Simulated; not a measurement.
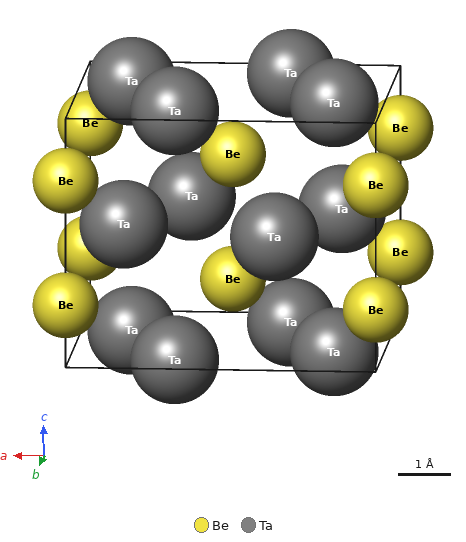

**Figure 1.** The structure (spheres-only view of the cell 2 times as large as that of the calculation, set on its symmetry axes, seen at an oblique angle).

# Single-point calculation, with input and output: Ta2Be

System: Ta2Be (I4/mcm, 6 atoms in the cell).
Method: DFT PBE, spin-orbit coupling, plane waves, PAW.

The structure derives from a Materials Project entry. It belongs to a series of runs on one base structure; here: bulk with spin-orbit coupling.

### Input
```yaml
crystal:
  lattice:
    - [4.9220028447, 0.0, 0.0]
    - [1.2254276139, 4.7670157506, 0.0]
    - [-2.4508552278, -1.9005120191, 3.8088837635]
  atoms:
    - { symbol: Be, position: [0.0, 0.0, 0.25] }
    - { symbol: Be, position: [0.0, 0.0, 0.75] }
    - { symbol: Ta, position: [0.8216640662, 0.5, 0.6608320331] }
    - { symbol: Ta, position: [0.5, 0.8216640662, 0.1608320331] }
    - { symbol: Ta, position: [0.5, 0.1783359338, 0.8391679669] }
    - { symbol: Ta, position: [0.1783359338, 0.5, 0.3391679669] }
basis:
  ecutwfc: 420
kpoints:
  mp_grid: { grid: [7, 7, 9] }
hamiltonian:
  xc: pbe
scf:
  occupations: { method: gaussian, width: 0.1 }
output:
  forces: true
  stress: true
  eigenvalues: true
magnetization:
  noncollinear: true
  spin_orbit: true
```

Command:
```bash
dft run input.yaml --threads 4 --pin off --max-ram 10240MiB --backend cpu --events-out ev --progress --plain --runs-dir out
```

### The program's output
```
Warning: crystal.symmetry: narrowed to the stabiliser of the k-point mesh — unitary ops 16 → 4, anti-unitary 16 → 4; excluded 24 operations that carry a point of the 7×7×9 mesh (shift [0, 0, 0]) off the mesh (the run samples exactly the mesh kpoints.mp_grid names, as under crystal.symmetry.detect: false, and its converged state has the mesh's symmetry, not the crystal's; ε∞, the Born charges and the force constants of a linear response (`dielectric:` by the response, `phonons.method: dfpt`) are averaged over those of the crystal's operations that the state keeps within a tolerance, where `mesh_tensors`, `unaveraged_element` or `gamma_mean_max_change_ev_ang2` stands beside them; a row that `dielectric.field_direction` solves alone is averaged likewise, with nothing beside; a Γ-centred mesh of equal divisions is mapped onto itself by every operation and keeps the whole group, as does a half-shifted one under kpoints.further_shifts: images)
Engine: dft, x86_64-unknown-linux-gnu
Pseudopotentials: kind: paw_fr
Pseudopotential: Be, paw_fr, valence charge 2, recommended cutoff 420 eV (normal), Be.paw#standard-fr
Pseudopotential: Ta, paw_fr, valence charge 13, recommended cutoff 420 eV (normal), Ta.paw#standard-fr
Functional definition: PBE
  parameter kappa = 0.804
  parameter beta = 0.06672455060314922
  exchange = pbe_x(kappa = kappa, mu = beta*pi^2/3)
  correlation = pbe_c(beta = beta)
non-collinear run that drives no moment, with spin-orbit: no starting moment large enough to seed its density (crystal.atoms[].spin), no starting occupations that ask for one, no magnetisation constraint and no magnetic field, so the semilocal B_xc is pinned to zero
Crystal: 6 atoms, lattice volume = 89.369 Å³
Basis set: ecut = 420 eV, 1721 PW (Γ), exchange–correlation on 72×72×72 points (8 copies of the dense FFT grid, shifted against one another)
Bands: 68, of which v1, the nominal top of the filled ones, is band 56 counted from 1 (55 counted from 0)
Symmetry: 4 space group operations + 4 with time reversal
k-points: 128 of 441
Projection manifold: j_resolved (fully-relativistic pseudo-atomic orbitals)
Non-local potential: Be, projectors of the file, l = 0: 2, l = 1: 4, l = 2: 2
Non-local potential: Ta, projectors of the file, l = 0: 3, l = 1: 4, l = 2: 4, l = 3: 2
PAW form: soft (Blöchl's): semilocal exchange-correlation on the pseudo side does not see the compensation charge
PAW one-centre angular grid: Be, 110 points (default); XC on 64 Gauss nodes
PAW one-centre angular grid: Ta, 590 points (default); XC on 64 Gauss nodes
Initial density: superposition of atomic densities (chi_scale 0.1, normalization cell, long waves kept (reshape's long-wave potential 0.00 eV rms))
Initial wavefunctions: pseudopotential atomic-orbital guess
Functional: x = pbe(κ = 0.804, μ = 0.2195149727645171), c = pbe(β = 0.06672455060314922)
SCF iter   1: F=—  HF=-40007.737667 eV  |F-HF|=—  |Δ(HF+E_count)|=         —  Δρ=6.06e-2  dr2=6.26e0  dr2_m=0.00e0 (ungated)  ethr=3.10e-3  |M|=0.00e0 ∫|m|=0.00e0 μB  |m|>n=0.0e0 m-floor=0.0e0 τ_xc=0.0e0  β_m=0.30  ⟨swp⟩=5.8  Hψ=21269  notcnv=0  defer=4
preconditioner: auto → Kerker (q_TF=auto, 2.524 Å⁻¹)  [metal: Δε(μ)=0.021 eV  Ē_g=4.672 eV  σ=0.100 eV  W_gap=0.12  n_scr=16 (ndim 8)  ℏωp=19.2 eV  f_vac=0.000  D(μ)=2.60/eV (n_scr^D=16)]
spin=Noncollinear: Kerker preconditioning applied to the charge; magnetization (m_x, m_y, m_z) channels mix plain (no charge-response kernel on spin).
SCF iter   2: F=—  HF=-40006.697129 eV  |F-HF|=—  |Δ(HF+E_count)|=    1.04e0  Δρ=4.38e-2  dr2=3.17e0  dr2_m=0.00e0 (ungated)  ethr=3.10e-3  |M|=0.00e0 ∫|m|=0.00e0 μB  |m|>n=0.0e0 m-floor=0.0e0 τ_xc=0.0e0  β_m=0.65  ⟨swp⟩=2.2  Hψ=6651  notcnv=0  defer=778
SCF iter   3: F=—  HF=-40005.817433 eV  |F-HF|=—  |Δ(HF+E_count)|=   8.80e-1  Δρ=3.88e-3  dr2=5.94e-3  dr2_m=0.00e0 (ungated)  ethr=3.10e-3  |M|=0.00e0 ∫|m|=0.00e0 μB  |m|>n=0.0e0 m-floor=0.0e0 τ_xc=0.0e0  β_m=0.80  ⟨swp⟩=4.0  Hψ=9288  notcnv=0  defer=778
SCF iter   4: F=—  HF=-40005.814420 eV  |F-HF|=—  |Δ(HF+E_count)|=   3.01e-3  Δρ=1.14e-3  dr2=1.27e-3  dr2_m=0.00e0 (ungated)  ethr=1.06e-5  |M|=0.00e0 ∫|m|=0.00e0 μB  |m|>n=0.0e0 m-floor=0.0e0 τ_xc=0.0e0  β_m=0.89  ⟨swp⟩=2.9  Hψ=8951  notcnv=0  defer=684
SCF iter   5: F=—  HF=-40005.814228 eV  |F-HF|=—  |Δ(HF+E_count)|=   1.92e-4  Δρ=1.13e-4  dr2=8.77e-6  dr2_m=0.00e0 (ungated)  ethr=2.27e-6  |M|=0.00e0 ∫|m|=0.00e0 μB  |m|>n=0.0e0 m-floor=0.0e0 τ_xc=0.0e0  β_m=0.95  ⟨swp⟩=2.0  Hψ=5515  notcnv=0  defer=684
SCF iter   6: F=—  HF=-40005.814202 eV  |F-HF|=—  |Δ(HF+E_count)|=   2.59e-5  Δρ=1.57e-5  dr2=2.84e-7  dr2_m=0.00e0 (ungated)  ethr=1.57e-8  |M|=0.00e0 ∫|m|=0.00e0 μB  |m|>n=0.0e0 m-floor=0.0e0 τ_xc=0.0e0  β_m=0.97  ⟨swp⟩=2.0  Hψ=5628  notcnv=0  defer=684
SCF iter   7: F=-40005.814202 eV  HF=-40005.814202 eV  |F-HF|=5.14e-9  |Δ(HF+E_count)|=   4.46e-8  Δρ=2.25e-6  dr2=8.01e-9  dr2_m=0.00e0 (ungated)  ethr=1.79e-10  |M|=0.00e0 ∫|m|=0.00e0 μB  |m|>n=0.0e0 m-floor=0.0e0 τ_xc=0.0e0  ⟨swp⟩=11.8  Hψ=19474  notcnv=0
SCF 1 converged in 7 iterations: F = -40005.814202 eV  dr2 = 8.01e-9
  greatest PAW one-centre occupation: 0.999 electrons in one spin orbital (limit 2), on the Ta atom at site 5 (counted from 0), in its partial waves of l = 0
```

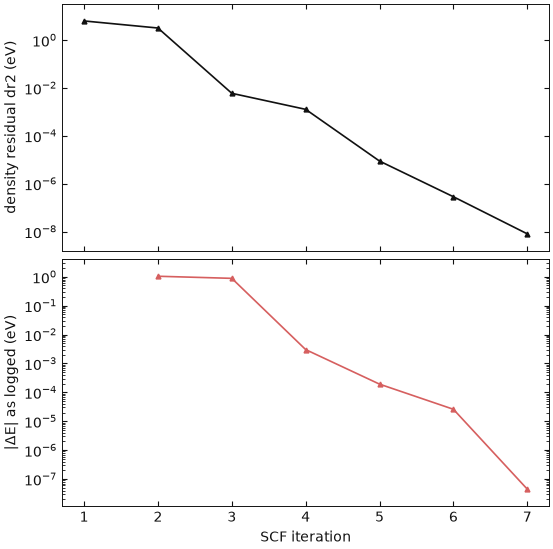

**Figure 2.** Convergence of the self-consistent field: density residual dr2 and size of the energy change against the SCF iteration. The residual falls at every step.

```
SCF converged after 7 iterations
Magnetization: |M| = 0.0000 μB,  M = (+0.0000, +0.0000, +0.0000) μB
Absolute magnetization: 0.0000 μB (∫|m|)
  site 0: m = (+0.0000, +0.0000, +0.0000) μB, |m| = 0.0000 μB  (R = 1.01 Å)
  site 1: m = (+0.0000, +0.0000, +0.0000) μB, |m| = 0.0000 μB  (R = 1.01 Å)
  site 2: m = (+0.0000, +0.0000, +0.0000) μB, |m| = 0.0000 μB  (R = 1.06 Å)
  site 3: m = (+0.0000, +0.0000, +0.0000) μB, |m| = 0.0000 μB  (R = 1.06 Å)
  site 4: m = (+0.0000, +0.0000, +0.0000) μB, |m| = 0.0000 μB  (R = 1.06 Å)
  site 5: m = (+0.0000, +0.0000, +0.0000) μB, |m| = 0.0000 μB  (R = 1.06 Å)
Free energy (F): -40005.814202 eV
Harris-Foulkes:  -40005.814202 eV  (|F-HF|=5.14e-9)
Internal energy: -40005.795982 eV  (E = F + TS)
E sigma→0 (E₀):  -40005.805092 eV
Entropy (-TS):   -0.018220 eV (-3.037 meV/atom)
Fermi energy:    16.062701 eV
--- Per-component energies (eV) ---
  E_band       = -509.930965
  E_kinetic    = 1500.286112
  E_local      = -2580.485973  (includes V_loc(G=0)·N_el)
  E_nonlocal   = 52.504524
  E_hartree    = 912.818021
  E_xc         = -911.233889
  E_vxc        = -855.654856  (∫ρ·V_xc dr)
  E_paw        = -33782.713968  (= ΣΔE_a)
  E_vpaw       = -452.215667  (= ΣTr[D̂ρ^β])
  E_aug_tail   = 0.000506  (compensation charges beyond the density's cutoff)
  E_ewald      = -5196.971315
  E_smearing   = -0.018220  (= −TS)
  E_closure    = -0.000000  (closes the sum)
  Σ components = -40005.814202   (vs F -40005.814202, Δ=0.00e0)
--- Forces (eV/Å), atoms counted from 1 ---
  atom   1  Be    -0.00008640     0.00011143    -0.00000000
  atom   2  Be     0.00008640    -0.00011143     0.00000000
  atom   3  Ta    -0.00986719     0.00382001    -0.00875381
  atom   4  Ta     0.00124310    -0.01050755    -0.00875381
  atom   5  Ta    -0.00124310     0.01050755     0.00875381
  atom   6  Ta     0.00986719    -0.00382001     0.00875381
  max |Σ_I F_I| component: 6.94e-18 eV/Å
--- Stress (GPa, compression-positive) ---
       -0.172238      -0.058228       0.000663
       -0.058228      -0.142301       0.000514
        0.000663       0.000514      -0.135784
  P = ⅓ Tr σ = -0.1501 GPa (-1.501 kbar)
--- Band table (eV; the first three rows and the last of 128) ---
  k-point 0: bands = ["-50.9904", "-50.9904", "-50.9358", "-50.9358", "-50.8762", "-50.8762", "-50.8762", "-50.8762", "-23.9528", "-23.9528", "-23.9524", "-23.9524", "-23.8337", "-23.8337", "-23.6423", "-23.6423", "-15.5509", "-15.5509", "-15.4929", "-15.4929", "-15.2324", "-15.2324", "-15.2205", "-15.2205", "-15.1774", "-15.1774", "-15.1495", "-15.1495", "-14.7446", "-14.7446", "-14.6711", "-14.6711", "7.8975", "7.8975", "12.5579", "12.5579", "13.0902", "13.0902", "13.8194", "13.8194", "13.9776", "13.9776", "13.9834", "13.9834", "14.4963", "14.4963", "14.8431", "14.8431", "14.9646", "14.9646", "14.9756", "14.9756", "15.3835", "15.3835", "15.6097", "15.6097", "17.1634", "17.1634", "17.2468", "17.2468", "17.8327", "17.8327", "18.2711", "18.2711", "18.4962", "18.4962", "19.7162", "19.7162"]
  k-point 1: bands = ["-50.9870", "-50.9870", "-50.9353", "-50.9353", "-50.8784", "-50.8784", "-50.8781", "-50.8781", "-23.9483", "-23.9483", "-23.9471", "-23.9471", "-23.8340", "-23.8340", "-23.6527", "-23.6527", "-15.5449", "-15.5449", "-15.4946", "-15.4946", "-15.2676", "-15.2676", "-15.2144", "-15.2144", "-15.1602", "-15.1602", "-15.1014", "-15.1014", "-14.7575", "-14.7575", "-14.6989", "-14.6989", "8.0715", "8.0715", "12.5452", "12.5452", "12.9824", "12.9824", "13.5687", "13.5687", "13.8911", "13.8911", "14.1497", "14.1497", "14.2634", "14.2634", "14.5297", "14.5297", "15.1411", "15.1411", "15.3017", "15.3017", "15.4727", "15.4727", "15.7515", "15.7515", "17.0539", "17.0539", "17.1893", "17.1893", "17.7040", "17.7040", "18.3144", "18.3144", "18.5563", "18.5563", "19.9405", "19.9405"]
  k-point 2: bands = ["-50.9773", "-50.9773", "-50.9341", "-50.9341", "-50.8844", "-50.8844", "-50.8831", "-50.8831", "-23.9364", "-23.9364", "-23.9316", "-23.9316", "-23.8344", "-23.8344", "-23.6820", "-23.6820", "-15.5298", "-15.5298", "-15.4932", "-15.4932", "-15.3065", "-15.3065", "-15.2008", "-15.2008", "-15.0978", "-15.0978", "-15.0464", "-15.0464", "-14.8153", "-14.8153", "-14.7501", "-14.7501", "8.5718", "8.5718", "12.3434", "12.3434", "12.7447", "12.7447", "13.0897", "13.0897", "13.7106", "13.7106", "14.1342", "14.1342", "14.3861", "14.3861", "14.5888", "14.5888", "15.2622", "15.2622", "15.4161", "15.4161", "15.6541", "15.6541", "15.9370", "15.9370", "16.6881", "16.6881", "16.9283", "16.9283", "17.4481", "17.4481", "18.5850", "18.5850", "18.8529", "18.8529", "19.8727", "19.8727"]
  k-point 127: bands = ["-50.9436", "-50.9436", "-50.9390", "-50.9390", "-50.9004", "-50.9004", "-50.8964", "-50.8964", "-23.9045", "-23.9045", "-23.8927", "-23.8927", "-23.8028", "-23.8028", "-23.7888", "-23.7888", "-15.5027", "-15.5027", "-15.4598", "-15.4598", "-15.2682", "-15.2682", "-15.2006", "-15.2006", "-15.0705", "-15.0705", "-15.0079", "-15.0079", "-14.8789", "-14.8789", "-14.8520", "-14.8520", "10.7044", "10.7044", "10.8757", "10.8757", "12.0350", "12.0350", "12.3151", "12.3151", "13.8653", "13.8653", "14.3629", "14.3629", "14.8533", "14.8533", "14.9438", "14.9438", "15.1868", "15.1868", "15.3174", "15.3174", "15.5429", "15.5429", "15.6947", "15.6947", "15.8347", "15.8347", "16.4336", "16.4336", "18.3423", "18.3423", "18.4956", "18.4956", "19.2556", "19.2556", "19.9197", "19.9197"]
```

### Summary

| quantity | value |
| --- | --- |
| outcome | converged |
| space group (tolerance 0.01 Å) | I4/mcm (140) |
| electrons treated | 56 |
| free energy | −40005.8142 eV |
| Fermi energy | 16.063 eV |
| gap on the k-point mesh | none (metallic) |
| net moment of the cell | 0.00 μB |
| integrated absolute moment | 0.00 μB |
| pressure | −0.15 GPa |
| largest force (length of the vector) | 0.014 eV/Å |
| hardware | 4 threads of Intel Xeon Gold (Sapphire Rapids), 16 GiB of memory available, shared host |
| wall time | 15 s (CPU time 57 s) |
| peak memory | 1.5 GiB |

The program warns: the k-point mesh lowers the symmetry that the run can use.
